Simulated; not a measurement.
# Ag₂O: crystal structure

Ag₂O, cubic, space group Pn3̄m (No. 224); a = 4.754 Å. Cell and atoms were relaxed with PBE with D3(BJ) dispersion.

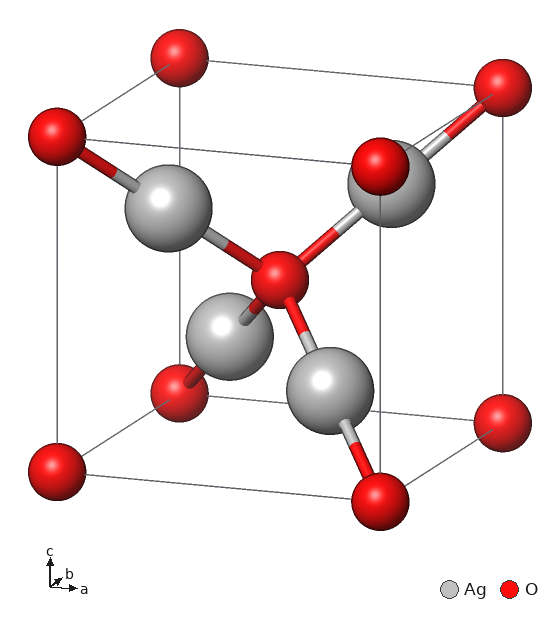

Thin lines mark the conventional cell.

Around each Ag lie two O, in a straight line, 2.06 Å away. Each O is bound to four Ag. Taken together, the bonds run through the whole crystal in three dimensions.

The conventional cell holds 2 formula units in 107.4 Å³, which makes a density of 7.16 g/cm³.

Run time: 9.8 s on 4 threads of Arm Neoverse V1, shared host (cell relaxation, PBE+D3(BJ), Ag2O, 6 atoms, k-mesh 6×6×6, cutoff 420 eV).
